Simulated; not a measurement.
# GaP (F-43m): the host for defect calculations

Before any defect goes in: GaP (F-43m) at rest, and how it screens a charge.

Program: an electronic-structure code. Level of theory: plane-wave PAW DFT, r2SCAN; relaxation of the host's cell and atoms; PAW set soft_1, in the first sound run; inputs show where later runs differ. Results are calculated unless marked as measured.

## 1. The structure

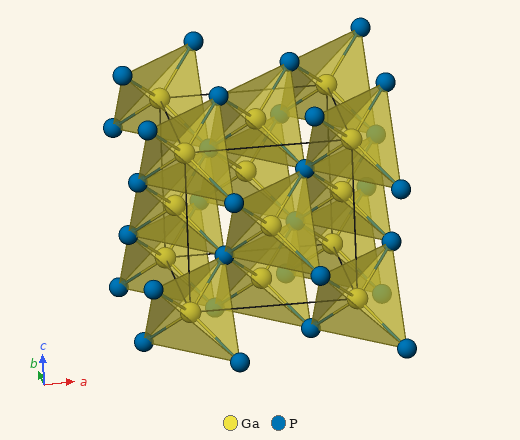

The cell as given, slightly off an axis (gallium yellow, phosphorus blue). This picture shows the conventional cell, with its axes. Some periodic images of atoms are drawn too.

## 2. Host cell relaxation

Lattice and positions are set free, within the symmetry that the program keeps.

Contents of cell/input.yaml:

```yaml
crystal:
  lattice:
    - [0.0, 2.7258125, 2.7258125]
    - [2.7258125, 0.0, 2.7258125]
    - [2.7258125, 2.7258125, 0.0]
  atoms:
    - { symbol: Ga, position: [0.0, 0.0, 0.0] }
    - { symbol: P, position: [0.75, 0.75, 0.75] }
basis:
  ecutwfc: 500
  xc_grid: 2
hamiltonian:
  xc: r2scan
  pseudopotentials: { kind: paw, paw: { folder: soft_1 } }
kpoints:
  mp_grid: { grid: [9, 9, 9] }
scf:
  occupations: { method: fixed }
  max_iter: 100
relax:
  f_tol: 0.005
  max_steps: 60
  cell: {}
output:
  forces: true
  stress: true
checkpoint:
  write: "../cell.run"
  compress: false
  write_wavefunctions: false
  write_every: 100000
```

Started as:

```bash
$ dft run input.yaml --threads 32 --pin off --max-ram 84787MiB --backend cuda --events-out ev --progress --plain --runs-dir out --max-vram 78GiB
```

Numbers of over 12 decimals in the logs are rounded to 6 here.

What it wrote:

```text
[... repeated set-up lines and file paths are left out, and long positions are rounded to six places ...]
Engine: dft, aarch64-unknown-linux-gnu
Pseudopotentials: kind: paw
Pseudopotential: Ga, paw, valence charge 13, recommended cutoff 500 eV (meta_gga), soft_1/Ga.paw
Pseudopotential: P, paw, valence charge 5, recommended cutoff 500 eV (meta_gga), soft_1/P.paw
Functional definition: r2SCAN
  parameter k0 = 0.174
  parameter k1 = 0.065
  parameter a1 = 4.9479
  exchange = r2scan_x(k0 = k0, k1 = k1, a1 = a1)
  correlation = r2scan_c
device memory: the entry about to start is reckoned to put 1.1 GiB on a device that reports 182.5 GiB free (of which the cap on the GPU budget leaves the run 78.0 GiB)
GPU FFT provider: cuFFT
GPU libraries: cuBLAS 13.8.1, cuFFT 12.4.0, cuSOLVER 12.3.2
GPU matrix products: emulated (plane waves: as basis.precision tells), large ones in fixed point in workspaces of 1.00 GiB
Crystal: 2 atoms, lattice volume = 40.506 Å³
Basis set: ecut = 500 eV, 965 PW (Γ), exchange–correlation on 60×60×60 points (8 copies of the dense FFT grid, shifted against one another)
Bands: 13, of which v1, the nominal top of the filled ones, is band 9 counted from 1 (8 counted from 0)
Symmetry: 24 space group operations
Space group: F-43m (ITA 216), of the structure as read, at distance tolerance 3.4e-5 Å
k-points: 35 of 729 (time reversal used)
Non-local potential: Ga, projectors of the file, l = 0: 2, l = 1: 2, l = 2: 3, l = 3: 1
Non-local potential: P, projectors of the file, l = 0: 2, l = 1: 2, l = 2: 1
PAW form: soft (Blöchl's): semilocal exchange-correlation on the pseudo side does not see the compensation charge
PAW frozen core: Ga, regenerated for the run's functional (the file was generated under x = pbe(κ = 0.804, μ = 0.219515), c = pbe(β = 0.066725))
PAW frozen core: P, regenerated for the run's functional (the file was generated under x = pbe(κ = 0.804, μ = 0.219515), c = pbe(β = 0.066725))
PAW one-centre angular grid: Ga, 590 points (default); XC on 160 Gauss nodes
PAW one-centre angular grid: P, 302 points (default); XC on 160 Gauss nodes
Initial density: superposition of atomic densities (chi_scale 0.1, normalization cell, long waves kept (reshape's long-wave potential 0.00 eV rms))
Initial wavefunctions: pseudopotential atomic-orbital guess
GPU buffer pool allocated for 27000 grid points (all kernels)
GPU transforms: local potential and band sums: pruned to the plane-wave sphere, on 30×30×30
Functional: x = r2scan, c = r2scan; τ floored in thin density (d = 2e-4 eV/Å³)
SCF iter   1: F=—  HF=-4550.487017 eV  |Δ(HF+E_count)|=         —  Δρ=5.00e-2  dr2=6.68e-1  dr2_τ=1.70e-2  Hψ=2442
preconditioner: auto → none  [insulator: Δε(μ)=2.106 eV  Ē_g=16.230 eV  n_scr=14 (ndim 8)  ℏωp=24.8 eV  f_vac=0.000  ε∞_Penn≈3.3]
SCF iter   2: F=—  HF=-4550.468017 eV  |Δ(HF+E_count)|=   1.90e-2  Δρ=2.32e-2  dr2=1.07e-1  dr2_τ=8.48e-4  Hψ=844
SCF iter   3: F=—  HF=-4550.491845 eV  |Δ(HF+E_count)|=   2.38e-2  Δρ=5.32e-3  dr2=8.04e-3  dr2_τ=4.21e-4  Hψ=537
SCF iter   4: F=—  HF=-4550.491161 eV  |Δ(HF+E_count)|=   6.84e-4  Δρ=8.18e-4  dr2=1.40e-4  dr2_τ=1.82e-6  Hψ=659
SCF iter   5: F=—  HF=-4550.491098 eV  |Δ(HF+E_count)|=   6.26e-5  Δρ=1.88e-4  dr2=1.48e-5  dr2_τ=2.49e-7  Hψ=846
SCF iter   6: F=—  HF=-4550.491118 eV  |Δ(HF+E_count)|=   2.00e-5  Δρ=7.10e-5  dr2=2.52e-6  dr2_τ=1.21e-8  Hψ=763
SCF iter   7: F=-4550.491117 eV  HF=-4550.491117 eV  |Δ(HF+E_count)|=   8.38e-7  Δρ=1.23e-5  dr2=9.19e-8  dr2_τ=3.05e-10  Hψ=2129
SCF 1 converged in 7 iterations: F = -4550.491117 eV  dr2 = 9.19e-8
  greatest PAW one-centre occupation: 0.993 electrons in one spin orbital (limit 2), on the Ga atom at site 0 (counted from 0), in its partial waves of l = 2
relax step   1: F+E_penalty+E_count = -4550.49111727 eV  Δ(F+E_penalty+E_count) = +0.000e0 eV  max|allowed force component| = 1.295e-16 eV/Å  Δτ_max = 0.0000 Å  P = +0.006 GPa  Ω = 40.506 Å³  (7 SCF iters, dr2 threshold 1.00e-7 eV, accepted)
Initial density: handed on by an earlier stage of this run
Initial wavefunctions: pseudopotential atomic-orbital guess (no wavefunctions were taken with the density)
iter 1 solved again at ethr=1.41e-6 eV; its pass at ethr=3.10e-3 eV (dr2=2.55e-4 eV) is discarded
SCF iter   1: F=—  HF=-4550.491092 eV  |Δ(HF+E_count)|=         —  Δρ=1.19e-5  dr2=7.43e-8  dr2_τ=3.16e-10  Hψ=3638
eigensolver tolerance schedule: the retry pair's looser diagonalisation over-reported the residual by 3426.52 of it (diagonalisation noise at an unbounded share of the residual, at the tolerance the schedule requests for it); [...]
SCF iter   2: F=—  HF=-4550.491117 eV  |Δ(HF+E_count)|=   2.52e-5  Δρ=8.08e-6  dr2=9.52e-9  dr2_τ=3.52e-10  Hψ=1081
SCF iter   3: F=—  HF=-4550.491117 eV  |Δ(HF+E_count)|=  5.09e-11  Δρ=3.35e-6  dr2=1.77e-9  dr2_τ=4.58e-11  Hψ=649
SCF iter   4: F=—  HF=-4550.491117 eV  |Δ(HF+E_count)|=   2.26e-9  Δρ=1.16e-6  dr2=2.18e-10  dr2_τ=2.80e-12  Hψ=774
SCF iter   5: F=-4550.491117 eV  HF=-4550.491117 eV  |Δ(HF+E_count)|=  8.73e-11  Δρ=1.70e-7  dr2=4.49e-12  dr2_τ=9.94e-14  Hψ=3588
SCF 2 converged in 5 iterations: F = -4550.491117 eV  dr2 = 4.49e-12
relax step   2: F+E_penalty+E_count = -4550.49111736 eV  Δ(F+E_penalty+E_count) = -8.316e-8 eV  max|allowed force component| = 1.295e-16 eV/Å  Δτ_max = 0.0000 Å  P = +0.006 GPa  Ω = 40.506 Å³  stress off target by 6.22e-3 GPa  SCF on the basis re-selected at this cell (its energy is not comparable with the rows above)  (5 SCF iters)
basis re-selected at this cell: Δ(F+E_penalty+E_count) = -8.316e-8 eV, ΔP = +0.000 GPa vs the last step (what re-selecting the basis moved, of the pressure what is left beyond the Pulay correction that the steps carried, after the strain that the cell walked [...]
SCF converged after 5 iterations
Free energy (F): -4550.491117 eV
Harris-Foulkes:  -4550.491117 eV  (|F-HF|=1.82e-12)
Internal energy: -4550.491117 eV  (E = F + TS)
E sigma→0 (E₀):  -4550.491117 eV
Fermi energy:    6.875439 eV
--- Per-component energies (eV) ---
  E_band       = -67.879847
  E_kinetic    = 180.066707
  E_local      = -1678.140361  (includes V_loc(G=0)·N_el)
  E_nonlocal   = -59.009173
  E_hartree    = 1018.548268
  E_xc         = -125.718703
  E_vxc        = -123.117283  (∫ρ·V_xc dr)
  E_paw        = -2573.119914  (= ΣΔE_a)
  E_vpaw       = -430.670609  (= ΣTr[D̂ρ^β])
  E_aug_tail   = 0.000030  (compensation charges beyond the density's cutoff)
  E_vtau       = 5.894370  (kinetic-family band-sum trace: ∫τ·v_τ [+ j·A + Jᵃ·Aᵃ] dr)
  E_ewald      = -1312.374066
  E_core_change = -0.743908  (= ΣΔE_core)
  E_smearing   = -0.000000  (= −TS)
  E_closure    = -0.000000  (closes the sum)
  Σ components = -4550.491117   (vs F -4550.491117, Δ=0.00e0)
--- Forces (eV/Å), atoms counted from 1 ---
  atom   1  Ga     0.00000000    -0.00000000    -0.00000000
  atom   2  P      0.00000000     0.00000000     0.00000000
  max |Σ_I F_I| component: 3.33e-16 eV/Å
--- Stress (GPa, compression-positive) ---
        0.006220       0.000000      -0.000000
        0.000000       0.006220       0.000000
       -0.000000       0.000000       0.006220
  P = ⅓ Tr σ = 0.0062 GPa (0.062 kbar)
--- Band table (eV; the first three rows and the last of 35) ---
  k-point 0: bands = ["-8.0976", "-8.0976", "-8.0976", "-7.9858", [... 5 left out ...] "9.2367", "11.0498", "11.0498", "11.0498"]
  k-point 1: bands = ["-8.1109", "-8.0936", "-8.0936", "-7.9859", [... 5 left out ...] "9.7575", "11.3487", "11.3487", "11.5605"]
  [... further k-points left out ...]
--- Relaxed structure (1 steps of the walk, 1 accepted, 1 SCFs on fresh bases) ---
  F+E_penalty+E_count = -4550.49111736 eV   max|allowed force component| = 1.295e-16 eV/Å   (the final SCF, on the basis selected at the relaxed cell)
  cell:  # Å, volume = 40.5059 Å³
    - [0.0, 2.7258125, 2.7258125]
    - [2.7258125, 0.0, 2.7258125]
    - [2.7258125, 2.7258125, 0.0]
  atoms:
    - { symbol: Ga, position: [0.0, 0.0, 0.0] }
    - { symbol: P, position: [0.75, 0.75, 0.75] }
```

It took 1.7 s on 1 × NVIDIA GB200 with 32 threads of Arm Neoverse V2, shared host; peak memory 1 GiB.

Little changed from the start: no atom moved by 0.005 Å and no cell edge by 0.1 %.

Numbers from this step:

| Quantity | Value |
| --- | --- |
| pressure | 0.006220 GPa |

## 3. Dielectric tensors of the host

The response to a uniform electric field gives the electronic dielectric tensor.

This step: plane-wave PAW DFPT, PBEsol; dielectric tensors, Born charges and zone-centre modes of the host; PAW set soft_1.

Contents of eps/input.yaml:

```yaml
crystal:
  lattice:
    - [0.0, 2.7258125, 2.7258125]
    - [2.7258125, 0.0, 2.7258125]
    - [2.7258125, 2.7258125, 0.0]
  atoms:
    - { symbol: Ga, position: [0.0, 0.0, 0.0] }
    - { symbol: P, position: [0.75, 0.75, 0.75] }
basis:
  ecutwfc: 420
hamiltonian:
  xc: pbesol
  pseudopotentials: { kind: paw, paw: { folder: soft_1 }, xc_functional: pbe }
kpoints:
  mp_grid: { grid: [8, 8, 8] }
scf:
  occupations: { method: fixed }
  max_iter: 100
phonons:
  method: dfpt
  dielectric: true
  rigid_motions: translations
```

What it wrote:

```text
[...]
GPU FFT provider: cuFFT
GPU libraries: cuBLAS 13.8.1, cuFFT 12.4.0, cuSOLVER 12.3.2
[...]
Crystal: 2 atoms, lattice volume = 40.506 Å³
Basis set: ecut = 420 eV, 749 PW (Γ), exchange–correlation on 54×54×54 points (8 copies of the dense FFT grid, shifted against one another)
Bands: 13, of which v1, the nominal top of the filled ones, is band 9 counted from 1 (8 counted from 0)
Symmetry: 24 space group operations
k-points: 95 of 512 (irreducible under 4 space group operations, time reversal used)
[...]
GPU buffer pool allocated for 19683 grid points (all kernels)
[...]
SCF iter   1: F=—  HF=-4484.212438 eV  |Δ(HF+E_count)|=         —  Δρ=4.46e-2  dr2=6.19e-1  Hψ=6684
[...]
SCF iter   8: F=-4484.058270 eV  HF=-4484.058270 eV  |Δ(HF+E_count)|=   2.79e-9  Δρ=2.56e-7  dr2=1.70e-11  Hψ=11144
SCF 1 converged in 8 iterations: F = -4484.058270 eV  dr2 = 1.70e-11
[...]
the response reads at least the filled bands of the reference SCF and the lowest empty band at each k-point, and that SCF's band table does not vouch for those bands. The notice of the band table in this run's record says why
DFPT response loops at Γ: preconditioner auto → none (the input reference at scf.mixing.eps_inf says where Resta's filter doesn't serve); β = 0.50; Broyden in place of MSR1
── the response to a field inside a basis, on 10×10×10 k-points: an SCF that follows is theirs, and a resumed run solves both again ──
Bands: 10, of which v1, the nominal top of the filled ones, is band 9 counted from 1 (8 counted from 0)
k-points: 110
[...]
Eigensolver: Dense (110 Hₖ)
SCF iter   1: F=—  HF=-4484.060196 eV  |Δ(HF+E_count)|=         —  Δρ=1.60e-4  dr2=9.31e-6
[...]
SCF iter   4: F=-4484.060193 eV  HF=-4484.060193 eV  |Δ(HF+E_count)|=   6.38e-8  Δρ=7.84e-6  dr2=2.19e-8
SCF 1 converged in 4 iterations: F = -4484.060193 eV  dr2 = 2.19e-8
[...]
WARN: field response: ε∞ stands inside a basis, on 10×10×10 points; [...]
SCF converged after 8 iterations
Free energy (F): -4484.058270 eV
[...]
Internal energy: -4484.058270 eV  (E = F + TS)
E sigma→0 (E₀):  -4484.058270 eV
Fermi energy:    6.973867 eV
[...]
--- Band table (eV; the first three rows and the last of 95) ---
[...]
[... further k-points left out ...]
--- Phonons (Γ-DFPT): 2 representative perturbations + reference, on 95 of 512 k-points (Σ response iterations 12) ---
  k mesh reduced under 4 symmetry operations, with k and −k counted as one. Each operation leaves every solved perturbation unchanged. A smaller set is not considered because the run solves the response to a homogeneous field
  ASR residual: 2.452e-4 → 0.000e0 eV/Å²; symmetrization residual: 9.352e-7 eV/Å²
  ASR residual per site (eV/Å²): 2.45e-4 9.22e-5
  Γ frequencies (cm⁻¹): 0.00 0.00 0.00 354.06 354.06 354.06
  ε∞ (high-frequency dielectric tensor):
       10.681431     0.000000    -0.000000
        0.000000    10.681431     0.000000
       -0.000000     0.000000    10.681431
  ε⁰ (static dielectric tensor: ions relaxed, cell fixed):
       12.715333     0.000000     0.000000
        0.000000    12.715333     0.000000
        0.000000     0.000000    12.715333
  ε⁰ − ε∞ (ionic part):
        2.033902    -0.000000     0.000000
       -0.000000     2.033902    -0.000000
        0.000000    -0.000000     2.033902
  softest optical mode at Γ: 354.06 cm⁻¹; the repairs (sum rule, projections) moved no ω² at Γ by more than (1.00 cm⁻¹)²
  Born effective charges Z* (e; rows j = field, columns β = displacement):
    site 0:
         2.12159   -0.00000    0.00000
         0.00000    2.12159    0.00000
         0.00000    0.00000    2.12159
    site 1:
        -2.12159    0.00000   -0.00000
        -0.00000   -2.12159   -0.00000
        -0.00000   -0.00000   -2.12159
  Z* charge neutrality: 1.565e-4 e pre-enforcement
  solved inside a basis spanned on kpoints, on 10×10×10 k-points transformed towards the longest dipole: ε∞ is read to err by 2.9e-2, Z* by 1.4e-2 e (field_mesh: kpoints solves on kpoints); Z* is corrected for what the basis lacks
  optical modes at Γ without the LO–TO term, one row a degenerate level:
      ω (cm⁻¹)  modes    IR ((D/Å)²/amu)
        354.06      3            14.5262
  optical modes at Γ + LO–TO along q̂ = [1.0000, 0.0000, 0.0000]:
      ω (cm⁻¹)  modes    IR ((D/Å)²/amu)
        354.06      2             9.6842
        386.30      1             4.8421
  optical modes at Γ + LO–TO along q̂ = [0.0000, 1.0000, 0.0000]:
      ω (cm⁻¹)  modes    IR ((D/Å)²/amu)
        354.06      2             9.6842
        386.30      1             4.8421
  optical modes at Γ + LO–TO along q̂ = [0.0000, 0.0000, 1.0000]:
      ω (cm⁻¹)  modes    IR ((D/Å)²/amu)
        354.06      2             9.6842
        386.30      1             4.8421
```

Wall time 5.9 s (1 × NVIDIA GB200 with 32 threads); peak memory 1.4 GiB; 51 s of CPU time.

Reading the cycles: dr2 is the Hartree energy of the density residual (eV), the measure of convergence; HF is the Harris–Foulkes estimate of the energy, which meets the free energy F at convergence.

Electronic dielectric tensor:

```
10.68  0.00  0.00
 0.00 10.68  0.00
 0.00  0.00 10.68
```

Static dielectric tensor:

```
12.72  0.00  0.00
 0.00 12.72  0.00
 0.00  0.00 12.72
```

The electronic dielectric tensor is isotropic, 10.68. The static dielectric tensor is isotropic, 12.72.

## 4. Host on a dense mesh

This step: plane-wave PAW DFT, r2SCAN; single point of the defect-free host, a test of the k-point sampling; PAW set soft_1.

Contents of dense/input.yaml:

```yaml
crystal:
  lattice:
    - [0.0, 2.7258125, 2.7258125]
    - [2.7258125, 0.0, 2.7258125]
    - [2.7258125, 2.7258125, 0.0]
  atoms:
    - { symbol: Ga, position: [0.0, 0.0, 0.0] }
    - { symbol: P, position: [0.75, 0.75, 0.75] }
basis:
  ecutwfc: 500
  xc_grid: 2
hamiltonian:
  xc: r2scan
  pseudopotentials: { kind: paw, paw: { folder: soft_1 } }
kpoints:
  mp_grid: { grid: [9, 9, 9] }
scf:
  occupations: { method: fermi_dirac, width: 0.01 }
  max_iter: 100
  lower_state_search: "off"
checkpoint:
  write: "../dense.run"
  compress: false
  write_wavefunctions: false
  write_every: 100000
```

What it wrote:

```text
[...]
GPU FFT provider: cuFFT
GPU libraries: cuBLAS 13.8.1, cuFFT 12.4.0, cuSOLVER 12.3.2
[...]
Crystal: 2 atoms, lattice volume = 40.506 Å³
Basis set: ecut = 500 eV, 965 PW (Γ), exchange–correlation on 60×60×60 points (8 copies of the dense FFT grid, shifted against one another)
Bands: 13, of which v1, the nominal top of the filled ones, is band 9 counted from 1 (8 counted from 0)
Symmetry: 24 space group operations
[...]
k-points: 35 of 729 (time reversal used)
[...]
GPU buffer pool allocated for 27000 grid points (all kernels)
[...]
SCF iter   1: F=-4550.404312 eV  HF=-4550.486929 eV  |Δ(HF+E_count)|=         —  Δρ=5.00e-2  dr2=6.68e-1  dr2_τ=1.70e-2  Hψ=3359
[...]
SCF iter   8: F=-4550.491117 eV  HF=-4550.491117 eV  |Δ(HF+E_count)|=   4.21e-8  Δρ=1.35e-6  dr2=1.19e-9  dr2_τ=5.69e-12  Hψ=1060
SCF 1 converged in 8 iterations: F = -4550.491117 eV  dr2 = 1.19e-9
[...]
SCF converged after 8 iterations
Free energy (F): -4550.491117 eV
[...]
Internal energy: -4550.491117 eV  (E = F + TS)
E sigma→0 (E₀):  -4550.491117 eV
Fermi energy:    7.798732 eV
[...]
```

Wall time 1.2 s (1 × NVIDIA GB200 with 32 threads); peak memory 1 GiB.

(Continued in part 2 of 2.)

[Logs are printed without paths, hosts, clocks, repeated set-up lines and the standing remarks that a program may print on its own settings, such as how far it seeks lower states.]

[Hosts, paths, dates, database ids (printed as entryN), source tags and the programs' standing remarks are cut or masked in the printed files.]

[Runs of the host that timed out are not shown.]

[For some hosts the program warned that the k-mesh of the response run may be too coarse for force constants and the static dielectric constant; such warnings are not always shown.]
